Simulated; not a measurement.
# Geometry relaxation, with input and output: MnF2 (part 1 of 2)

- system: MnF2 (P4₂/mnm, 6 atoms in the cell)
- method: DFT PBE+U, scalar-relativistic, plane waves, PAW, Ueff = 3.9 eV on Mn d, spin-polarised

The structure derives from an entry of the Crystallography Open Database. Figures and captions count atoms from 1; the log counts them from 0 in places.

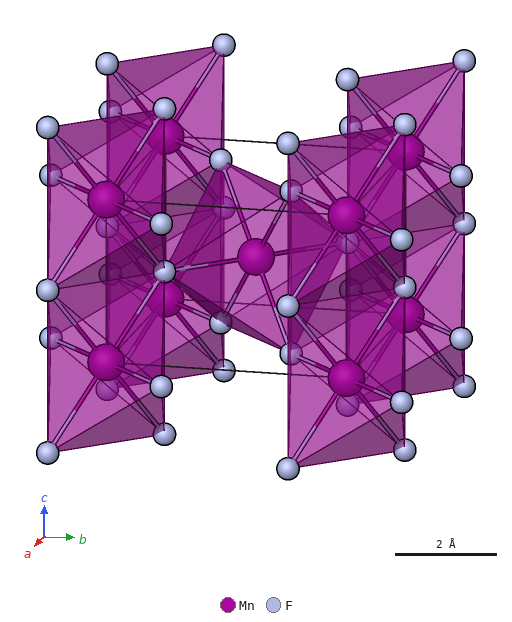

The input geometry (polyhedral view of the cell of the calculation, seen slightly off an axis; polyhedra are completed across the faces of the cell).

## Results in brief

- outcome: converged
- space group (tolerance 0.01 Å): P4₂/mnm (136)
- electrons treated: 58
- free energy: −11033.1409 eV
- Fermi energy: 6.618 eV
- gap on the k-point mesh: 2.50 eV
- net moment of the cell: 10.00 μB
- integrated absolute moment: 10.00 μB
- pressure: 1.95 GPa
- final volume: 81.66 Å³
- largest force (length of the vector) at the end: 0.004 eV/Å
- final cell: a = 4.930 Å, b = 4.930 Å, c = 3.360 Å, α = 90.00°, β = 90.00°, γ = 90.00°
- hardware: 4 threads of Intel Xeon @ 2.50GHz (Skylake/Cascade Lake), 189 GiB of memory available, shared host
- wall time: 16 s (CPU time 55 s)
- peak memory: 0.55 GiB

## Input file
```yaml
crystal:
  lattice:
    - [4.9298367814, 0.0, 0.0]
    - [0.0, 4.9298367814, 0.0]
    - [0.0, 0.0, 3.3602017525]
  atoms:
    - { symbol: Mn, position: [0.0, 0.0, 0.0], spin: 4.66 }
    - { symbol: Mn, position: [0.5, 0.5, 0.5], spin: 4.66 }
    - { symbol: F, position: [0.3052958515, 0.3052958515, 0.0] }
    - { symbol: F, position: [0.1947041485, 0.8052958515, 0.5] }
    - { symbol: F, position: [0.6947041485, 0.6947041485, 0.0] }
    - { symbol: F, position: [0.8052958515, 0.1947041485, 0.5] }
basis:
  ecutwfc: 420
  ecutrho_ratio: 4
kpoints:
  mp_grid: { grid: [4, 4, 6] }
hamiltonian:
  xc: pbe
  hubbard:
    sites:
      - { species: Mn, l: d, u_eff: 3.9, starting_ns: start.occupation_matrices }
    ns_hold: { iters: 6 }
scf:
  occupations: { method: gaussian, width: 0.05 }
  lower_state_search: "off"
output:
  forces: true
  stress: true
  eigenvalues: true
  populations: true
magnetization:
  spin_polarized: true
relax:
  f_tol: 0.04
  max_steps: 40
  cell: { stress_tol: 0.4, fix: [volume] }
```

Launch command:
```bash
dft run input.yaml --threads 4 --pin off --max-ram 10240MiB --backend cpu --events-out ev --progress --plain --runs-dir out
```

## Output
```
Mn: projections on atomic orbitals take those of the free atom [Ne] 3s2 3p6 3d5 4s2, of charge +0.00 (hamiltonian.pseudopotentials.projection_atoms); the dataset's partial waves leave at most 9.0e-7 of an orbital's norm unspanned inside its sphere
F: projections on atomic orbitals take those of the free atom [He] 2s2 2p5, of charge +0.00 (hamiltonian.pseudopotentials.projection_atoms); the dataset's partial waves leave at most 1.6e-8 of an orbital's norm unspanned inside its sphere
hamiltonian.hubbard.sites[].starting_ns: atoms 0, 1 take their starting occupation matrices from start.occupation_matrices, whose run converged (SHA-256 )
Engine: dft, x86_64-unknown-linux-gnu
Pseudopotentials: kind: paw
Pseudopotential: Mn, paw, valence charge 15, recommended cutoff 420 eV (normal), Mn.paw
Pseudopotential: F, paw, valence charge 7, recommended cutoff 420 eV (normal), F.paw
Functional definition: PBE
  parameter kappa = 0.804
  parameter beta = 0.06672455060314922
  exchange = pbe_x(kappa = kappa, mu = beta*pi^2/3)
  correlation = pbe_c(beta = beta)
Crystal: 6 atoms, lattice volume = 81.664 Å³
Basis set: ecut = 420 eV, 1591 PW (Γ), exchange–correlation on 72×72×48 points (8 copies of the dense FFT grid, shifted against one another)
Bands: 41, of which v1, the nominal top of the filled ones, is band 29 counted from 1 (28 counted from 0)
Symmetry: 16 space group operations
Space group: P42/mnm (ITA 136), of the structure as read, at distance tolerance 4.3e-5 Å
Magnetic group: BNS 136.495 (UNI 1155), of the structure as read, at distance tolerance 4.3e-5 Å
k-points: 24 of 96
Non-local potential: Mn, projectors of the file, l = 0: 3, l = 1: 2, l = 2: 3, l = 3: 1
Non-local potential: F, projectors of the file, l = 0: 2, l = 1: 2, l = 2: 1
PAW form: soft (Blöchl's): semilocal exchange-correlation on the pseudo side does not see the compensation charge
PAW one-centre angular grid: Mn, 590 points (default); XC on 64 Gauss nodes
PAW one-centre angular grid: F, 110 points (default); XC on 64 Gauss nodes
Initial density: superposition of atomic densities (chi_scale 0.1, normalization cell, long waves kept (reshape's long-wave potential 0.02 eV rms))
Starting moments: Σ|m| = 9.32 μB on 2 of 6 sites
Initial wavefunctions: pseudopotential atomic-orbital guess
Functional: x = pbe(κ = 0.804, μ = 0.2195149727645171), c = pbe(β = 0.06672455060314922)
SCF iter   1: F=—  HF=-11054.949762 eV  |F-HF|=—  |Δ(HF+E_count)|=         —  Δρ=5.41e-1 (↑2.23e-1 ↓5.41e-1)  dr2=4.41e2  dr2_m=2.67e1  M=3.420 μB ∫|m|=3.420 μB  β_m=0.30  ethr=3.10e-3  ⟨swp⟩=6.1  Hψ=7456  notcnv=0  defer=3
preconditioner: auto → Kerker (q_TF=auto, 2.577 Å⁻¹)  [metal: Δε(μ)=0.003 eV  Ē_g=13.362 eV  σ=0.050 eV  W_gap=0.03  n_scr=22 (ndim 8)  ℏωp=26.6 eV  f_vac=0.072  D(μ)=11.03/eV (n_scr^D=160)]
spin=Collinear: Kerker preconditioning applied to the charge; magnetization (m = ρ↑ − ρ↓) channel mixes plain (no charge-response kernel on spin).
SCF iter   2: F=—  HF=-11035.612560 eV  |F-HF|=—  |Δ(HF+E_count)|=    1.93e1  Δρ=1.32e-1 (↑9.32e-2 ↓1.32e-1)  dr2=1.46e1  dr2_m=3.30e0  M=10.000 μB ∫|m|=10.000 μB  β_m=1.00  ethr=3.10e-3  ⟨swp⟩=4.0  Hψ=5559  notcnv=0  defer=173
preconditioner: auto → Resta (q_TF=auto, 2.577 Å⁻¹)  ε∞=3.7  [insulator: Δε(μ)=1.771 eV  Ē_g=16.345 eV  σ=0.050 eV  W_gap=1.00  n_scr=22 (ndim 8)  ℏωp=26.6 eV  f_vac=0.042  D(μ)=0.00/eV (n_scr^D=0)  ε∞_Penn≈3.7]
spin=Collinear: Resta preconditioning applied to the charge; magnetization (m = ρ↑ − ρ↓) channel mixes plain (no charge-response kernel on spin).
SCF iter   3: F=—  HF=-11032.110001 eV  |F-HF|=—  |Δ(HF+E_count)|=    3.50e0  Δρ=5.02e-2 (↑4.84e-2 ↓5.02e-2)  dr2=4.15e0  dr2_m=2.54e-2  M=10.000 μB ∫|m|=10.000 μB  β_m=1.00  ethr=3.10e-3  ⟨swp⟩=3.5  Hψ=4357  notcnv=0  defer=168
SCF iter   4: F=—  HF=-11032.084349 eV  |F-HF|=—  |Δ(HF+E_count)|=   2.57e-2  Δρ=1.53e-2 (↑1.30e-2 ↓1.53e-2)  dr2=1.56e-1  dr2_m=5.35e-2  M=10.000 μB ∫|m|=10.000 μB  β_m=0.30  ethr=3.10e-3  ⟨swp⟩=2.9  Hψ=4321  notcnv=0  defer=184
Mixer restart at iter 4: flushing history
spin-set hold released at iteration 4 (site moments contracting): the magnetisation degrees of freedom join the quasi-Newton model from the next iteration; the mixer history was flushed
SCF iter   5: F=—  HF=-11032.593337 eV  |F-HF|=—  |Δ(HF+E_count)|=   5.09e-1  Δρ=1.09e-2 (↑8.56e-3 ↓1.09e-2)  dr2=8.27e-2  dr2_m=2.88e-2  M=10.000 μB ∫|m|=10.000 μB  β_m=0.65  ethr=2.68e-4  ⟨swp⟩=2.0  Hψ=2744  notcnv=0  defer=184
SCF iter   6: F=—  HF=-11033.139778 eV  |F-HF|=—  |Δ(HF+E_count)|=   5.46e-1  Δρ=3.51e-3 (↑3.50e-3 ↓3.51e-3)  dr2=1.77e-2  dr2_m=1.06e-3  M=10.000 μB ∫|m|=10.001 μB  β_m=0.60  ethr=1.43e-4  ⟨swp⟩=2.6  Hψ=3850  notcnv=0  defer=184
SCF iter   7: F=—  HF=-11033.138345 eV  |F-HF|=—  |Δ(HF+E_count)|=   1.43e-3  Δρ=8.96e-4 (↑6.59e-4 ↓8.96e-4)  dr2=1.92e-3  dr2_m=3.66e-5  M=10.000 μB ∫|m|=10.001 μB  β_m=0.60  ethr=3.06e-5  ⟨swp⟩=2.3  Hψ=3177  notcnv=0  defer=184
Mixer restart at iter 7: flushing history
SCF iter   8: F=—  HF=-11033.140503 eV  |F-HF|=—  |Δ(HF+E_count)|=         —  Δρ=2.21e-4 (↑2.21e-4 ↓2.17e-4)  dr2=2.40e-4  dr2_m=3.31e-7  M=10.000 μB ∫|m|=10.001 μB  β_m=0.60  ethr=3.31e-6  ⟨swp⟩=2.0  Hψ=2846  notcnv=0  defer=184
SCF iter   9: F=—  HF=-11033.140739 eV  |F-HF|=—  |Δ(HF+E_count)|=   2.36e-4  Δρ=1.46e-4 (↑1.46e-4 ↓1.40e-4)  dr2=1.05e-4  dr2_m=1.97e-7  M=10.000 μB ∫|m|=10.001 μB  β_m=0.80  ethr=4.14e-7  ⟨swp⟩=2.1  Hψ=2007  notcnv=0  defer=184
SCF iter  10: F=—  HF=-11033.140907 eV  |F-HF|=—  |Δ(HF+E_count)|=   1.68e-4  Δρ=1.12e-4 (↑1.12e-4 ↓6.73e-5)  dr2=1.34e-5  dr2_m=1.11e-6  M=10.000 μB ∫|m|=10.001 μB  β_m=0.65  ethr=1.81e-7  ⟨swp⟩=2.0  Hψ=2656  notcnv=0  defer=184
SCF iter  11: F=—  HF=-11033.140904 eV  |F-HF|=—  |Δ(HF+E_count)|=   3.10e-6  Δρ=1.89e-5 (↑1.89e-5 ↓9.12e-6)  dr2=3.48e-7  dr2_m=5.92e-8  M=10.000 μB ∫|m|=10.001 μB  β_m=0.83  ethr=2.31e-8  ⟨swp⟩=2.5  Hψ=3073  notcnv=0  defer=184
SCF iter  12: F=—  HF=-11033.140904 eV  |F-HF|=—  |Δ(HF+E_count)|=   6.15e-7  Δρ=9.62e-6 (↑8.59e-6 ↓9.62e-6)  dr2=1.47e-7  dr2_m=1.86e-9  M=10.000 μB ∫|m|=10.001 μB  β_m=0.75  ethr=1.72e-10  ⟨swp⟩=10.1  Hψ=9805  notcnv=0
iter 13 did not close the SCF: its close was put off until two iterations running show no level that it waits for move by more than its bar (scf_convergence_deferred on its scf_iter line)
SCF iter  13: F=-11033.140904 eV  HF=-11033.140904 eV  |F-HF|=8.01e-9  |Δ(HF+E_count)|=   1.98e-9  Δρ=1.83e-6 (↑1.83e-6 ↓1.54e-6)  dr2=6.49e-9  dr2_m=4.94e-10  M=10.000 μB ∫|m|=10.001 μB  β_m=0.85  ethr=1.72e-10  ⟨swp⟩=4.3  Hψ=5518  notcnv=0
SCF iter  14: F=-11033.140904 eV  HF=-11033.140904 eV  |F-HF|=1.62e-9  |Δ(HF+E_count)|=   8.28e-9  Δρ=7.91e-7 (↑7.91e-7 ↓4.69e-7)  dr2=9.88e-10  dr2_m=6.75e-11  M=10.000 μB ∫|m|=10.001 μB  ethr=1.12e-11  ⟨swp⟩=1.5  Hψ=5650  notcnv=0
SCF 1 converged in 14 iterations: F = -11033.140904 eV  dr2 = 9.88e-10
  greatest PAW one-centre occupation: 1.004 electrons in one spin orbital (limit 2), on the Mn atom at site 1 (counted from 0), in its partial waves of l = 1
relax step   1: F+E_penalty+E_count = -11033.14090423 eV  Δ(F+E_penalty+E_count) = +0.000e0 eV  max|allowed force component| = 2.786e-3 eV/Å  Δτ_max = 0.0000 Å  P = +1.949 GPa  Ω = 81.664 Å³  fix = [volume]  reactions: volume +1.949 GPa  (14 SCF iters, dr2 threshold 1.00e-7 eV, accepted)
Initial density: handed on by an earlier stage of this run
Starting moments: Σ|m| = 9.32 μB on 2 of 6 sites; this step starts from the density that it was given
Initial wavefunctions: pseudopotential atomic-orbital guess (no wavefunctions were taken with the density)
iter 1 solved again at ethr=1.19e-7 eV; its pass at ethr=3.10e-3 eV (dr2=6.88e-5 eV) is discarded
SCF iter   1: F=—  HF=-11033.140904 eV  |F-HF|=—  |Δ(HF+E_count)|=         —  Δρ=8.11e-7 (↑8.11e-7 ↓5.14e-7)  dr2=1.01e-9  dr2_m=6.18e-11  M=10.000 μB ∫|m|=10.001 μB  β_m=0.30  ethr=1.19e-7  ⟨swp⟩=3.0  Hψ=12347  notcnv=0
eigensolver tolerance schedule: the retry pair's looser diagonalisation over-reported the residual by 68446.07 of it (diagonalisation noise at an unbounded share of the residual, at the tolerance the schedule requests for it); recorded, not acted on — ethr = c·dr2/N_el stays at c = 1.0e-1
preconditioner: auto → Resta (q_TF=auto, 2.577 Å⁻¹)  ε∞=4.0  [insulator: Δε(μ)=2.501 eV  Ē_g=15.384 eV  σ=0.050 eV  W_gap=1.00  n_scr=22 (ndim 8)  ℏωp=26.6 eV  f_vac=0.170  D(μ)=0.00/eV (n_scr^D=0)  ε∞_Penn≈4.0]
spin=Collinear: Resta preconditioning applied to the charge; magnetization (m = ρ↑ − ρ↓) channel mixes plain (no charge-response kernel on spin).
SCF iter   2: F=—  HF=-11033.140904 eV  |F-HF|=—  |Δ(HF+E_count)|=   1.34e-8  Δρ=5.33e-7 (↑5.33e-7 ↓3.70e-7)  dr2=6.11e-10  dr2_m=2.78e-11  M=10.000 μB ∫|m|=10.001 μB  β_m=0.65  ethr=1.73e-12  ⟨swp⟩=3.0  Hψ=4231  notcnv=0
SCF iter   3: F=—  HF=-11033.140904 eV  |F-HF|=—  |Δ(HF+E_count)|=   1.18e-9  Δρ=3.63e-7 (↑3.63e-7 ↓2.54e-7)  dr2=1.78e-10  dr2_m=5.42e-12  M=10.000 μB ∫|m|=10.001 μB  β_m=0.62  ethr=1.05e-12  ⟨swp⟩=2.0  Hψ=2812  notcnv=0
SCF iter   4: F=—  HF=-11033.140904 eV  |F-HF|=—  |Δ(HF+E_count)|=  1.11e-10  Δρ=1.32e-7 (↑1.32e-7 ↓1.21e-7)  dr2=2.38e-11  dr2_m=4.85e-12  M=10.000 μB ∫|m|=10.001 μB  β_m=0.66  ethr=1.00e-12  ⟨swp⟩=1.3  Hψ=2012  notcnv=0
SCF iter   5: F=—  HF=-11033.140904 eV  |F-HF|=—  |Δ(HF+E_count)|=  3.46e-11  Δρ=8.71e-8 (↑8.71e-8 ↓5.07e-8)  dr2=4.21e-12  dr2_m=2.12e-12  M=10.000 μB ∫|m|=10.001 μB  β_m=0.83  ethr=1.00e-12  ⟨swp⟩=1.0  Hψ=1968  notcnv=0
SCF iter   6: F=—  HF=-11033.140904 eV  |F-HF|=—  |Δ(HF+E_count)|=  3.64e-12  Δρ=1.17e-8 (↑1.17e-8 ↓4.65e-9)  dr2=7.90e-14  dr2_m=2.32e-14  M=10.000 μB ∫|m|=10.001 μB  β_m=0.89  ethr=1.00e-12  ⟨swp⟩=1.0  Hψ=1968  notcnv=0
SCF iter   7: F=-11033.140904 eV  HF=-11033.140904 eV  |F-HF|=1.82e-12  |Δ(HF+E_count)|=  1.82e-12  Δρ=7.30e-9 (↑7.30e-9 ↓4.55e-9)  dr2=1.82e-14  dr2_m=1.79e-14  M=10.000 μB ∫|m|=10.001 μB  ethr=1.00e-12  ⟨swp⟩=1.0  Hψ=4128  notcnv=0
SCF 2 converged in 7 iterations: F = -11033.140904 eV  dr2 = 1.82e-14
relax step   2: F+E_penalty+E_count = -11033.14090423 eV  Δ(F+E_penalty+E_count) = -3.147e-10 eV  max|allowed force component| = 2.787e-3 eV/Å  Δτ_max = 0.0000 Å  P = +1.949 GPa  Ω = 81.664 Å³  fix = [volume]  reactions: volume +1.949 GPa  stress off target by 1.77e-1 GPa on what of the cell is left free  SCF on the basis re-selected at this cell (its energy is not comparable with the rows above)  (7 SCF iters)
```

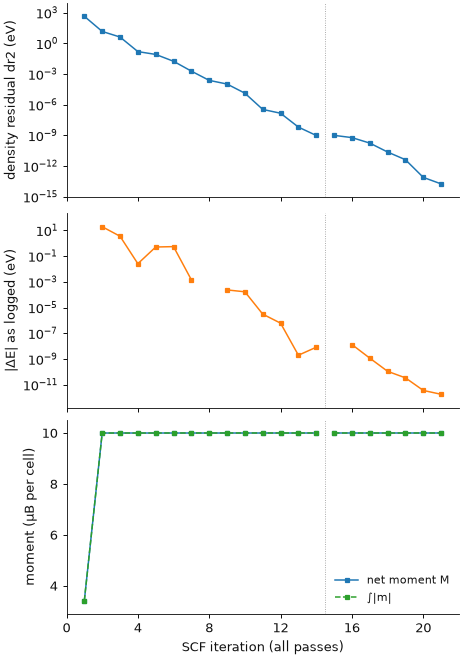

Convergence of the self-consistent field: density residual dr2, size of the energy change and magnetic moment against the SCF iteration. The dotted lines part the SCF passes of the relaxation: geometry steps, rejected trials and re-solves on a re-selected basis. The passes take 14 and 7 iterations. The net moment goes from 3.4 to 10.0 μB per cell.
